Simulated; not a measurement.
# Te_Cl (0) in a 72-atom cell of ZnCl2 (I-42d), part 2 of 3

One charge state (0) of a substitutional impurity in ZnCl2 (I-42d), run in a cell of 72 host atoms with 1 Cl taken out and 1 Te put in.

Plane-wave PAW DFT, PBEsol; relaxation and single points of a defect supercell.

So far: Set-up; Relaxing the atoms, PBEsol.

### Step 2. Relaxing the atoms, PBEsol (continued)

Level of this step: plane-wave PAW DFT, PBEsol; relaxation of all atoms of a defect supercell.

Relaxation path:

| step | energy less that of the first step (eV) | largest force component (eV/Å) |
| --- | --- | --- |
| 1 | 0.0000 | 4.3765 |
| 2 | -1.0944 | 1.3794 |
| 3 | -1.5081 | 0.1204 |
| 4 | -1.5208 | 0.0857 |
| 5 | -1.5407 | 0.0515 |
| 6 | -1.5432 | 0.0471 |
| 7 | -1.5436 | 0.0126 |

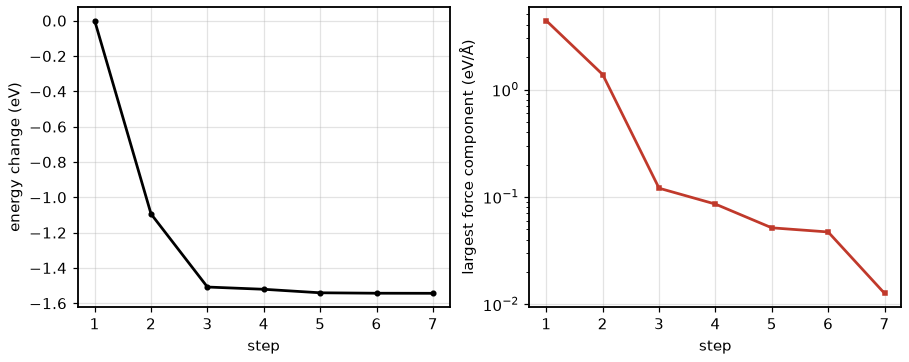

Energy and largest force along the relaxation.

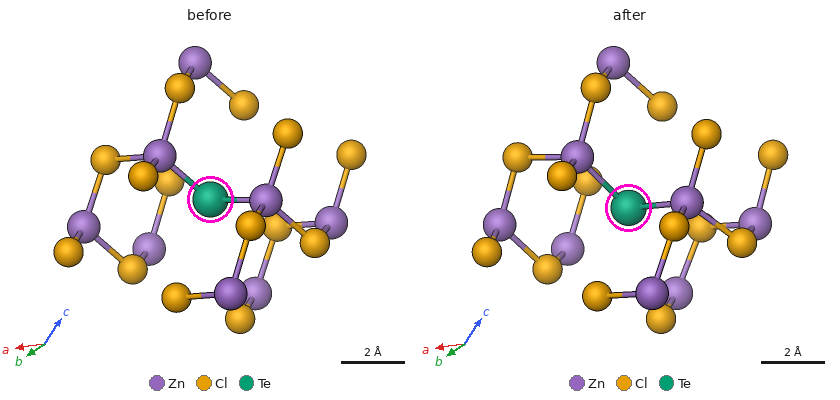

Before and after: the atoms that start within 5 Å of the centre. Te11, which moves most, is ringed if it is among them.

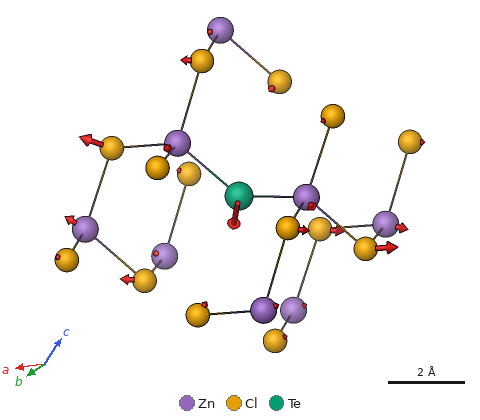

Displacements in the relaxation from the typed sites near the centre, exaggerated, the mean shift taken out; the longest in the cell stands for 0.48 Å.

The atoms that moved most (Å, from the sites as typed, ahead of the random displacement, the mean shift of all atoms taken out):

| atom | dx | dy | dz | length |
| --- | --- | --- | --- | --- |
| Te11 | -0.480 | -0.003 | 0.024 | 0.481 |
| Cl63 | 0.103 | 0.120 | 0.213 | 0.265 |
| Cl42 | 0.072 | -0.111 | -0.198 | 0.238 |
| Cl6 | 0.000 | 0.068 | 0.132 | 0.148 |
| Cl3 | -0.008 | -0.066 | -0.130 | 0.146 |
| Zn62 | 0.050 | 0.093 | 0.087 | 0.136 |
| Zn37 | 0.027 | -0.093 | -0.093 | 0.134 |
| Cl58 | -0.012 | -0.055 | -0.106 | 0.120 |

The largest force component ends at 0.0126 eV/Å, within the tolerance of 0.03 eV/Å. The energy fell by 1.54 eV, counted from the randomly displaced start.

Neighbours of Te11 at the end:

| atom | distance (Å) |
| --- | --- |
| Zn26 | 2.549 |
| Zn25 | 2.552 |
| Cl6 | 3.563 |
| Cl3 | 3.602 |
| Cl21 | 3.778 |
| Cl52 | 3.787 |
| Cl4 | 3.799 |
| Cl12 | 3.801 |

### Step 3. Single point on the relaxed structure

This run also reports how far each state near the gap is spread, and the spin density at the nuclei.

File q0_M1.point/input.yaml:

```yaml
crystal:
  checkpoint: "../q0_M1.relax.run"
  host: checkpoint
basis:
  ecutwfc: 420
  xc_grid: 2
hamiltonian:
  xc: pbesol
kpoints:
  mp_grid: { grid: [1, 1, 1], shift: [0.25, 0.25, 0.25] }
magnetization:
  spin_polarized: true
  initial_magnetization: 1
  spin_locking: { lock_magnetization: hard }
scf:
  occupations: { method: fixed }
  max_iter: 100
output:
  forces: true
  eigenvalues: true
  charged_corrections:
    epsilon: [2.95, 2.95, 3.06]
    static_epsilon: [4.67, 4.67, 6.19]
    defect_position: [0.1875, 0.446186, 0.339124]
  eigenstates: { localisation: true }
  populations: true
  efg: {}
  band_densities: [{ bands: [v1, v1] }, { bands: [c1, c1] }]
  write_density: true
  write_potential: true
  volumetric_format: npy
checkpoint:
  read: "../q0_M1.relax.run"
  write: "../q0_M1.point.run"
  compress: false
  write_wavefunctions: false
  write_every: 100000
```

Started as:

```bash
dft run input.yaml --threads 4 --pin off --max-ram 6594MiB --backend cpu --events-out ev --progress --plain --runs-dir out
```

Numbers of over 12 decimals in the logs are rounded to 6 here.

Output:

```text
[...]
crystal.checkpoint: the structure is that of <dir>, a `relax` run, at its step 7: its result, under pbesol at a charge of 0 e; 72 atoms read, 0 with a starting moment; crystal.structure_sha256 for this input is
Te: output.efg is read without spin–orbit coupling, which moves field gradients at and beside such atoms by some per cent and up to a factor of two; PAW files take it under magnetization.noncollinear and magnetization.spin_orbit
[...]
Crystal: 72 atoms, lattice volume = 1867.271 Å³
Basis set: ecut = 420 eV, 36509 PW (Γ), exchange–correlation on 180×180×256 points (8 copies of the dense FFT grid, shifted against one another)
Bands: 389, of which v1, the nominal top of the filled ones, is band 317 counted from 1 (316 counted from 0)
Symmetry: 1 space group operations
[...]
k-points: 1
[...]
Stability of the state it starts from, as read at its close in the collinear treatment: not read negative (Ritz values of 1 − χ₀K, real part plus size of imaginary part, from 0.97 to 1.2, by its mixing steps under no symmetry); [...]
Starting moments: Σ|m| = 1 μB on 72 of 72 sites; this step starts from the density that it was given
[...]
SCF iter   1: F=—  HF=-135579.408089 eV  |F-HF|=—  |Δ(HF+E_count)|=         —  Δρ=5.44e-7 (↑5.44e-7 ↓4.97e-7)  dr2=3.82e-8  dr2_m=5.26e-10  M=1.000 μB ∫|m|=1.080 μB  β_m=0.30  ethr=1.91e-11  ⟨swp⟩=4.0  Hψ=1912  notcnv=0
[...]
SCF iter   2: F=-135579.408089 eV  HF=-135579.408089 eV  |F-HF|=8.79e-9  |Δ(HF+E_count)|=   5.01e-9  Δρ=3.93e-7 (↑3.93e-7 ↓3.71e-7)  dr2=2.42e-8  dr2_m=3.03e-10  M=1.000 μB ∫|m|=1.080 μB  ethr=6.04e-12  ⟨swp⟩=7.0  Hψ=4145  notcnv=0
SCF 1 converged in 2 iterations: F = -135579.408089 eV  dr2 = 2.42e-8
[...]
SCF converged after 2 iterations
[...]
Magnetization: 1.0000 μB (317.0000 up, 316.0000 down)
Absolute magnetization: 1.0846 μB (∫|ρ↑−ρ↓|, with the PAW one-centre terms)
[...]
Per-site moments (μB) at R_I (Å): [(0.000123866, 0.933076), (9.932540154909267e-5, 0.932981), (0.010028, 0.935872), [... 69 left out ...]
Free energy (F): -135579.408089 eV
[...]
Internal energy: -135579.408089 eV  (E = F + TS)
E sigma→0 (E₀):  -135579.408089 eV
Fermi energy:    2.092984 (↑ 2.049658, ↓ 2.092984) eV
[...]
--- Forces (eV/Å), atoms counted from 1 ---
  atom   1  Zn    -0.00208626    -0.00158500     0.00493276
  atom   2  Zn    -0.00111512    -0.00308930     0.00221616
  [... 8 atoms left out ...]
  atom  11  Te    -0.01263549     0.00744405    -0.00695230
  atom  12  Cl     0.00040185    -0.00493776     0.00136923
  [... 8 atoms left out ...]
  atom  21  Cl     0.00128431    -0.00319267    -0.00352839
  [... 3 atoms left out ...]
  atom  25  Zn     0.00664224     0.00217577     0.00249593
  atom  26  Zn     0.01066903    -0.00599522    -0.00473572
  atom  27  Cl    -0.00130912    -0.00132443     0.00128401
  atom  28  Cl    -0.00387144    -0.00334234     0.00070327
  [... 1 atom left out ...]
  atom  30  Cl    -0.00337524     0.00034682    -0.00211702
  [... 11 atoms left out ...]
  atom  42  Cl     0.00152919     0.00168076     0.00175421
  [... 15 atoms left out ...]
  atom  58  Cl    -0.00118238     0.00088262    -0.00207836
  [... 14 atoms left out ...]
  max |Σ_I F_I| component: 6.25e-5 eV/Å
--- PAW observables at the nuclei: V_zz in 10²¹ V/m², potentials from the cell's mean, atoms counted from 1 ---
  [... 20 lines on atoms farther from the defect left out ...]
  atom  11  Te V_zz =   +61.881372   η = 0.2253   by run symmetry: allowed
            electrostatic potential = -8641.365066 V   contact ρ = 1466671.399071 e/Å³   contact ρ_s (e/Å³): all electrons -1.357512, valence -1.642150
  atom  12  Cl V_zz =   -12.741896   η = 0.7972   by run symmetry: allowed
[...]
atom  21  Cl V_zz =   -12.699809   η = 0.7880   by run symmetry: allowed
[...]
atom  25  Zn V_zz =    -2.759182   η = 0.3947   by run symmetry: allowed
[...]
atom  26  Zn V_zz =    -2.776858   η = 0.4420   by run symmetry: allowed
[...]
atom  27  Cl V_zz =   -12.657132   η = 0.9398   by run symmetry: allowed
[...]
atom  28  Cl V_zz =   -12.897178   η = 0.8274   by run symmetry: allowed
[...]
atom  30  Cl V_zz =   -12.646391   η = 0.9804   by run symmetry: allowed
[...]
atom  42  Cl V_zz =   -12.598978   η = 0.8389   by run symmetry: allowed
[...]
atom  58  Cl V_zz =   -12.851328   η = 0.8165   by run symmetry: allowed
[...]
--- Band table (eV) ---
[...]
--- Löwdin populations: 72 sites ---
  site symbol       q [e]    m [muB]
     0     Zn     10.6393    -0.0000
     1     Zn     10.6392    -0.0001
  [... 8 atoms left out ...]
    10     Te     16.3498     0.9083
    11     Cl      7.5747     0.0155
  [... 8 atoms left out ...]
    20     Cl      7.5743     0.0165
  [... 3 atoms left out ...]
    24     Zn     10.7236    -0.0029
    25     Zn     10.7229    -0.0027
    26     Cl      7.5840     0.0043
    27     Cl      7.5769     0.0057
  [... 1 atom left out ...]
    29     Cl      7.5851     0.0040
  [... 11 atoms left out ...]
    41     Cl      7.5830    -0.0008
  [... 15 atoms left out ...]
    57     Cl      7.5772     0.0057
  [... 14 atoms left out ...]
  spilling = 0.007964 (of n_electrons = 633.000000)
--- Band densities, each state counted as filled ---
  window                                       electrons  max residual (eV)  cut levels
  bands: [v1, v1]                    1.000000 + 1.000000             4.4e-5           0
  bands: [c1, c1]                    1.000000 + 1.000000             1.1e-4           0
```

Elapsed: 1.8 min, on 4 threads of Arm Neoverse V2, shared host; peak memory 4.3 GiB.

From eigenstates.tsv, first k-point; energies on the run's zero. The participation number counts the atoms that a state is spread over, of 72; bands count from 0.

| spin | band | energy (eV) | occupation | participation | largest share on | share |
| --- | --- | --- | --- | --- | --- | --- |
| down | 310 | 1.013 | 1.00 | 38.2 | Cl42 | 0.08 |
| down | 311 | 1.051 | 1.00 | 45.0 | Cl63 | 0.04 |
| down | 312 | 1.063 | 1.00 | 35.5 | Cl47 | 0.08 |
| down | 313 | 1.125 | 1.00 | 48.9 | Cl27 | 0.05 |
| down | 314 | 1.889 | 1.00 | 5.1 | Te11 | 0.39 |
| down | 315 | 2.093 | 1.00 | 3.7 | Te11 | 0.50 |
| down | 316 | 3.067 | 0.00 | 1.8 | Te11 | 0.73 |
| down | 317 | 5.779 | 0.00 | 68.1 | Zn2 | 0.02 |
| down | 318 | 6.104 | 0.00 | 63.6 | Zn44 | 0.03 |
| down | 319 | 6.270 | 0.00 | 53.3 | Zn2 | 0.04 |
| down | 320 | 6.322 | 0.00 | 51.3 | Zn20 | 0.05 |
| up | 311 | 1.050 | 1.00 | 45.3 | Cl35 | 0.04 |
| up | 312 | 1.061 | 1.00 | 35.4 | Cl47 | 0.08 |
| up | 313 | 1.121 | 1.00 | 48.5 | Cl27 | 0.05 |
| up | 314 | 1.740 | 1.00 | 5.5 | Te11 | 0.37 |
| up | 315 | 1.919 | 1.00 | 3.9 | Te11 | 0.48 |
| up | 316 | 2.050 | 1.00 | 2.1 | Te11 | 0.68 |
| up | 317 | 5.771 | 0.00 | 68.4 | Zn2 | 0.02 |
| up | 318 | 6.099 | 0.00 | 64.3 | Zn44 | 0.03 |
| up | 319 | 6.266 | 0.00 | 53.4 | Zn2 | 0.04 |
| up | 320 | 6.314 | 0.00 | 51.7 | Zn20 | 0.05 |
| up | 321 | 6.617 | 0.00 | 61.7 | Zn38 | 0.03 |

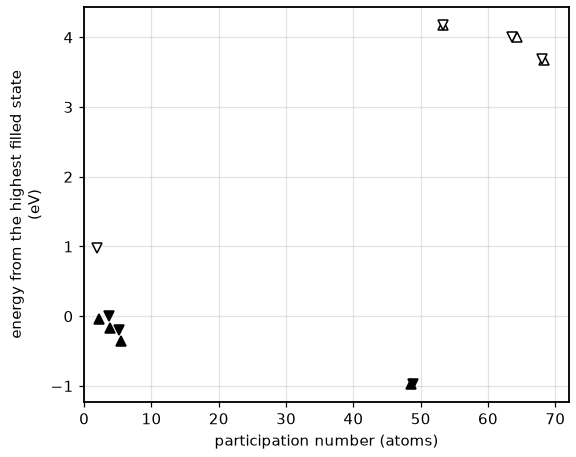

States next to the filling edge at the first k-point: energy against spread. Filled marks are occupied, open marks empty; triangles up and down are the spins.

Under PBEsol at one point at (¼, ¼, ¼), the highest filled state is spin down, spread over 4 of 72 atoms, and the lowest empty one, 0.97 eV above it, is spin down, spread over 2 of 72 atoms.

Valence electrons by atom (Löwdin), nearest atoms first, with the excess over far atoms of the same element, which can also hold differences between inequivalent host sites (the log counts sites from 0):

| atom | distance from the centre (Å) | electrons | excess |
| --- | --- | --- | --- |
| Te11 | 0.48 | 16.350 | - |
| Zn26 | 2.25 | 10.723 | 0.084 |
| Zn25 | 2.28 | 10.724 | 0.085 |
| Cl27 | 3.61 | 7.584 | 0.008 |
| Cl30 | 3.67 | 7.585 | 0.009 |
| Cl12 | 3.77 | 7.575 | -0.001 |
| Cl21 | 3.77 | 7.574 | -0.002 |
| Cl58 | 3.82 | 7.577 | 0.001 |

The largest moments in the atoms' spheres: Te11 0.34, Cl21 0.02, Cl12 0.01, Cl6 0.01, Cl3 0.01, Cl58 0.01 μB.

Isotropic hyperfine couplings from the contact spin densities (Fermi contact term with core polarisation, no dipolar part), the largest:

| atom | isotope | distance from the centre (Å) | contact spin density (e/Å³) | A (MHz) |
| --- | --- | --- | --- | --- |
| Te11 | 125Te | 0.48 | -1.36 | 286.1 |
| Zn25 | 67Zn | 2.28 | -0.664 | -27.6 |
| Zn26 | 67Zn | 2.25 | -0.660 | -27.4 |
| Cl21 | 35Cl | 3.77 | 0.229 | 14.9 |
| Cl12 | 35Cl | 3.77 | 0.216 | 14.0 |
| Cl6 | 35Cl | 3.92 | 0.0686 | 4.5 |
| Cl3 | 35Cl | 3.93 | 0.0616 | 4.0 |
| Zn20 | 67Zn | 5.77 | 0.0625 | 2.6 |
| Cl4 | 35Cl | 4.14 | 0.0396 | 2.6 |
| Cl52 | 35Cl | 4.12 | 0.0392 | 2.5 |

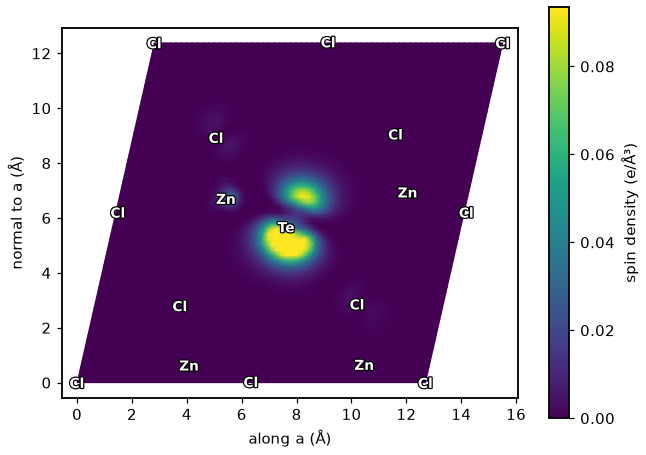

Spin density in the ab plane at fractional z = 0.341, through the centre, with atoms of Cl and Zn and Te within 0.45 Å of it.

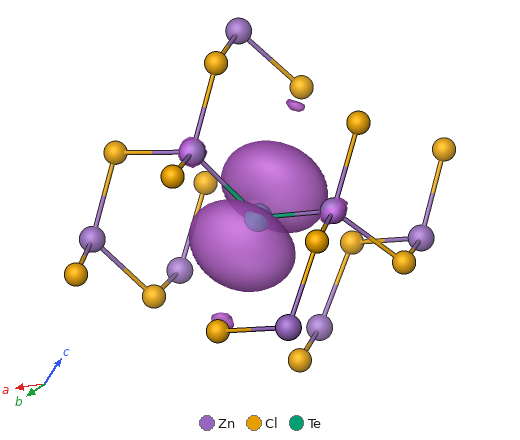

Surface of spin density = 0.015 e/Å³, which holds about 70 % of the integral of its size. Atoms within 5.5 Å of the centre are drawn.

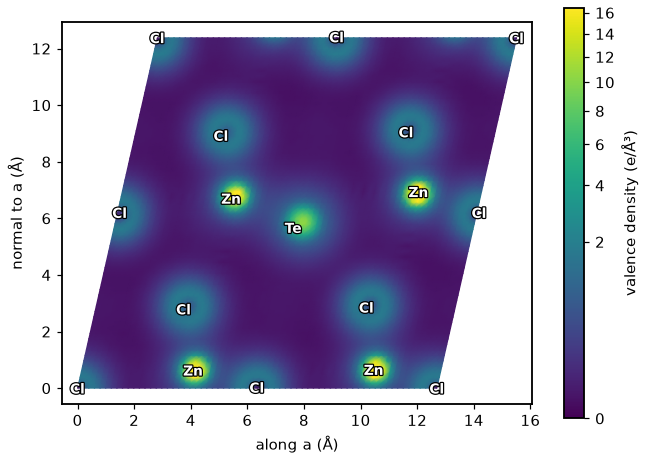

Valence density in the ab plane at fractional z = 0.341, through the centre, with atoms of Cl and Zn and Te within 0.45 Å of it. It is the smooth field of the valence electrons, not physical close to the nuclei. The colour scale is stretched toward low values.

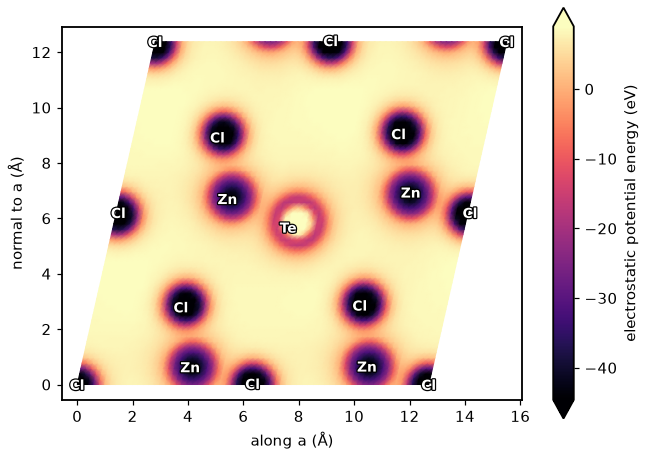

Electrostatic potential energy in the ab plane at fractional z = 0.341, through the centre, with atoms of Cl and Zn and Te within 0.45 Å of it. With pseudopotentials it is smooth inside the atoms' cores, unlike the true potential.

(Part 2 of 3 ends here.)

[Logs are printed without paths, hosts, clocks, repeated set-up lines and the standing remarks that a program may print on its own settings, such as how far it seeks lower states.]

[Hosts, paths, dates, database ids (printed as entryN), source tags and the programs' standing remarks are cut or masked in the printed files.]

[A defect's name tells the site on which it was built; relaxed atoms can leave that site.]

[For some hosts the program warned that the k-mesh of the response run may be too coarse for force constants and the static dielectric constant; such warnings are not shown here.]
